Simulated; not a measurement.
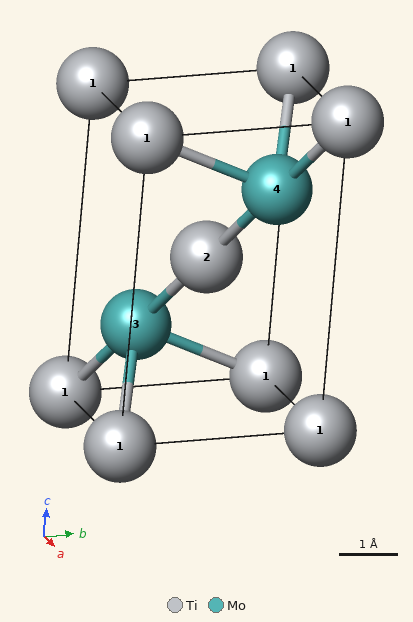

The structure (ball-and-stick view of the cell of the calculation, seen slightly off an axis; atoms are numbered from 1 in the order of the input). Near neighbours in the crystal (not all of them lie inside the picture): Ti has 6 Mo at 2.60 Å; Mo has 6 Ti at 2.60 Å.

## Single-point calculation, with input and output: TiMo

The run: single-point calculation of TiMo (Fm-3m, 4 atoms in the cell). Method and program: DFT PBE, scalar-relativistic, plane waves, PAW, no spin polarisation.

The structure was made by a generator, so it may or may not be a known phase. Figures and captions count atoms from 1; the log counts them from 0 in places.

The input:
```yaml
crystal:
  lattice:
    - [-2.5950120996, 0.0, -2.5950120996]
    - [-2.5950120996, -2.5950120996, 0.0]
    - [-5.1900241993, 2.5950120996, 2.5950120996]
  atoms:
    - { symbol: Ti, position: [1.0, 1.0, 0.0] }
    - { symbol: Ti, position: [0.5, 0.5, 0.5] }
    - { symbol: Mo, position: [0.25, 0.25, 0.25] }
    - { symbol: Mo, position: [0.75, 0.75, 0.75] }
basis:
  ecutwfc: 420
kpoints:
  mp_grid: { grid: [8, 8, 8] }
hamiltonian:
  xc: pbe
scf:
  occupations: { method: gaussian, width: 0.2 }
  lower_state_search: "off"
output:
  forces: true
  stress: true
  eigenvalues: true
```

Hardware: 1 thread of Arm Neoverse V1, 24 GiB of memory available, shared host.

Launch command:
```bash
dft run input.yaml --threads 1 --pin off --max-ram 2048MiB --backend cpu --events-out ev --progress --plain --runs-dir out
```

Output:
```
Engine: dft, aarch64-unknown-linux-gnu
Pseudopotentials: kind: paw
Pseudopotential: Ti, paw, valence charge 12, recommended cutoff 420 eV (normal), Ti.paw
Pseudopotential: Mo, paw, valence charge 14, recommended cutoff 420 eV (normal), Mo.paw
Functional definition: PBE
  parameter kappa = 0.804
  parameter beta = 0.06672455060314922
  exchange = pbe_x(kappa = kappa, mu = beta*pi^2/3)
  correlation = pbe_c(beta = beta)
Crystal: 4 atoms, lattice volume = 69.900 Å³
Basis set: ecut = 420 eV, 1401 PW (Γ), exchange–correlation on 50×50×90 points (8 copies of the dense FFT grid, shifted against one another)
Bands: 32, of which v1, the nominal top of the filled ones, is band 26 counted from 1 (25 counted from 0)
Symmetry: 24 space group operations
Space group: Fm-3m (ITA 225), of the structure as read, at distance tolerance 4.1e-5 Å
k-points: 65 of 512
Non-local potential: Ti, projectors of the file, l = 0: 3, l = 1: 2, l = 2: 3, l = 3: 1
Non-local potential: Mo, projectors of the file, l = 0: 3, l = 1: 2, l = 2: 2, l = 3: 1
PAW form: soft (Blöchl's): semilocal exchange-correlation on the pseudo side does not see the compensation charge
PAW one-centre angular grid: Ti, 590 points (default); XC on 64 Gauss nodes
PAW one-centre angular grid: Mo, 590 points (default); XC on 64 Gauss nodes
Initial density: superposition of atomic densities (neutral atoms: chi_scale 0, normalization atom), corrected by the library's trained network
Initial wavefunctions: pseudopotential atomic-orbital guess
Functional: x = pbe(κ = 0.804, μ = 0.2195149727645171), c = pbe(β = 0.06672455060314922)
SCF iter   1: F=—  HF=-14908.101219 eV  |F-HF|=—  |Δ(HF+E_count)|=         —  Δρ=5.87e-3  dr2=1.52e-2  ethr=1.77e-3  ⟨swp⟩=4.2  Hψ=6795  notcnv=0
preconditioner: auto → Kerker (q_TF=auto, 2.597 Å⁻¹)  [metal: Δε(μ)=0.013 eV  Ē_g=3.265 eV  σ=0.200 eV  W_gap=0.04  n_scr=22 (ndim 8)  ℏωp=19.9 eV  f_vac=0.000  D(μ)=4.77/eV (n_scr^D=48)]
SCF iter   2: F=—  HF=-14908.101155 eV  |F-HF|=—  |Δ(HF+E_count)|=   6.36e-5  Δρ=3.28e-3  dr2=4.47e-3  ethr=2.92e-5  ⟨swp⟩=2.0  Hψ=3029  notcnv=0
SCF iter   3: F=—  HF=-14908.100355 eV  |F-HF|=—  |Δ(HF+E_count)|=   8.00e-4  Δρ=4.54e-4  dr2=1.54e-4  ethr=8.60e-6  ⟨swp⟩=2.0  Hψ=2673  notcnv=0
SCF iter   4: F=—  HF=-14908.100326 eV  |F-HF|=—  |Δ(HF+E_count)|=   2.91e-5  Δρ=1.30e-4  dr2=7.52e-6  ethr=2.96e-7  ⟨swp⟩=2.0  Hψ=2654  notcnv=0
SCF iter   5: F=—  HF=-14908.100324 eV  |F-HF|=—  |Δ(HF+E_count)|=   2.54e-6  Δρ=3.01e-5  dr2=6.91e-7  ethr=1.45e-8  ⟨swp⟩=2.3  Hψ=3628  notcnv=0
SCF iter   6: F=-14908.100324 eV  HF=-14908.100324 eV  |F-HF|=1.02e-8  |Δ(HF+E_count)|=   1.45e-8  Δρ=7.48e-6  dr2=2.26e-8  ethr=1.92e-10  ⟨swp⟩=6.0  Hψ=7753  notcnv=0
SCF 1 converged in 6 iterations: F = -14908.100324 eV  dr2 = 2.26e-8
  greatest PAW one-centre occupation: 0.999 electrons in one spin orbital (limit 2), on the Ti atom at site 1 (counted from 0), in its partial waves of l = 0
SCF converged after 6 iterations
Free energy (F): -14908.100324 eV
Harris-Foulkes:  -14908.100324 eV  (|F-HF|=1.02e-8)
Internal energy: -14908.005071 eV  (E = F + TS)
E sigma→0 (E₀):  -14908.052697 eV
Entropy (-TS):   -0.095253 eV (-23.813 meV/atom)
Fermi energy:    15.533829 eV
--- Per-component energies (eV) ---
  E_band       = -503.381500
  E_kinetic    = 1433.219848
  E_local      = -3585.124728  (includes V_loc(G=0)·N_el)
  E_nonlocal   = 309.691711
  E_hartree    = 1337.118684
  E_xc         = -560.733379
  E_vxc        = -700.359984  (∫ρ·V_xc dr)
  E_paw        = -8501.284177  (= ΣΔE_a)
  E_vpaw       = -635.047077  (= ΣTr[D̂ρ^β])
  E_aug_tail   = 0.000343  (compensation charges beyond the density's cutoff)
  E_ewald      = -5340.893373
  E_smearing   = -0.095253  (= −TS)
  E_closure    = 0.000000  (closes the sum)
  Σ components = -14908.100324   (vs F -14908.100324, Δ=0.00e0)
--- Forces (eV/Å), atoms counted from 1 ---
  atom   1  Ti     0.00000000     0.00000000     0.00000000
  atom   2  Ti    -0.00000000    -0.00000000    -0.00000000
  atom   3  Mo     0.00000000     0.00000000    -0.00000000
  atom   4  Mo     0.00000000     0.00000000    -0.00000000
  max |Σ_I F_I| component: 8.61e-27 eV/Å
--- Stress (GPa, compression-positive) ---
        0.138029       0.003833       0.003833
        0.003833       0.138029      -0.003833
        0.003833      -0.003833       0.138029
  P = ⅓ Tr σ = 0.1380 GPa (1.380 kbar)
--- Band table (eV; the first three rows and the last of 65) ---
  k-point 0: bands = ["-44.7890", "-44.7687", "-40.8803", "-40.8656", "-18.9840", "-18.9829", "-18.9829", "-18.9725", "-18.9079", "-18.9079", "-17.2338", "-17.1941", "-17.1941", "-17.0582", "-17.0582", "-17.0580", "9.5953", "12.4514", "12.9391", "12.9391", "13.1512", "13.1515", "13.1515", "13.5123", "14.8115", "14.8115", "16.1772", "16.1772", "16.5701", "16.5701", "17.4276", "17.4276"]
  k-point 1: bands = ["-44.7882", "-44.7695", "-40.8797", "-40.8662", "-18.9836", "-18.9802", "-18.9802", "-18.9730", "-18.9110", "-18.9110", "-17.2272", "-17.1887", "-17.1887", "-17.0647", "-17.0632", "-17.0632", "9.6810", "12.3380", "12.9877", "12.9877", "13.1392", "13.2057", "13.2057", "13.4175", "14.6796", "14.6796", "15.6682", "15.6682", "17.1135", "17.1135", "17.5895", "17.5895"]
  k-point 2: bands = ["-44.7860", "-44.7717", "-40.8781", "-40.8678", "-18.9824", "-18.9743", "-18.9726", "-18.9726", "-18.9196", "-18.9196", "-17.2082", "-17.1735", "-17.1735", "-17.0839", "-17.0775", "-17.0775", "9.9335", "11.9826", "13.1109", "13.1300", "13.1300", "13.2463", "13.3690", "13.3690", "14.3678", "14.3678", "15.0531", "15.0531", "17.8228", "17.8228", "17.9939", "17.9939"]
  k-point 64: bands = ["-44.7671", "-44.7660", "-40.8786", "-40.8767", "-19.1785", "-19.0593", "-19.0365", "-19.0337", "-19.0132", "-18.9239", "-17.2068", "-17.1038", "-17.0937", "-17.0905", "-17.0842", "-16.9737", "12.2192", "12.7349", "13.2186", "13.5654", "14.0576", "14.1205", "14.4532", "14.6939", "14.7460", "15.8055", "16.2146", "16.2408", "16.5176", "16.8374", "17.8625", "18.0279"]
```

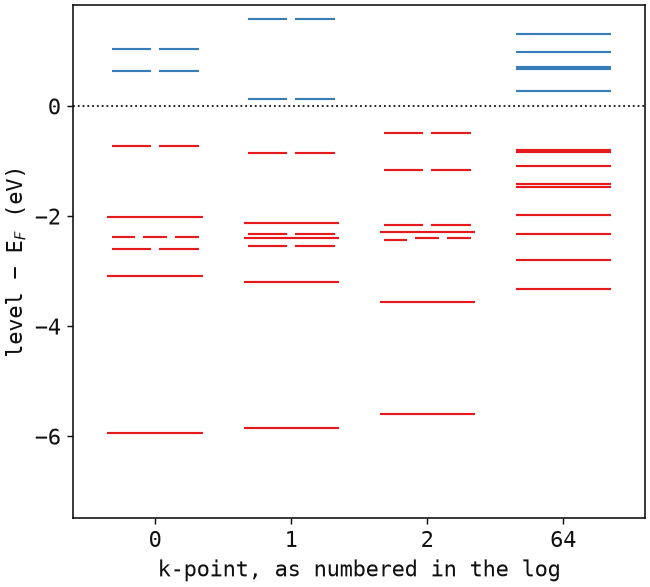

Kohn–Sham levels near the Fermi level (dotted) at the few k-points that the log prints; levels within 0.02 eV of each other stand side by side. The system is metallic on the full mesh.

Key numbers:

```csv
quantity,value
outcome,converged
space group (tolerance 0.01 Å),Fm-3m (225)
electrons treated,52
free energy,−14908.1003 eV
Fermi energy,15.534 eV
gap on the k-point mesh,none (metallic)
pressure,0.14 GPa
largest force (length of the vector),under 0.001 eV/Å
wall time,7.1 s
peak memory,0.4 GiB
```
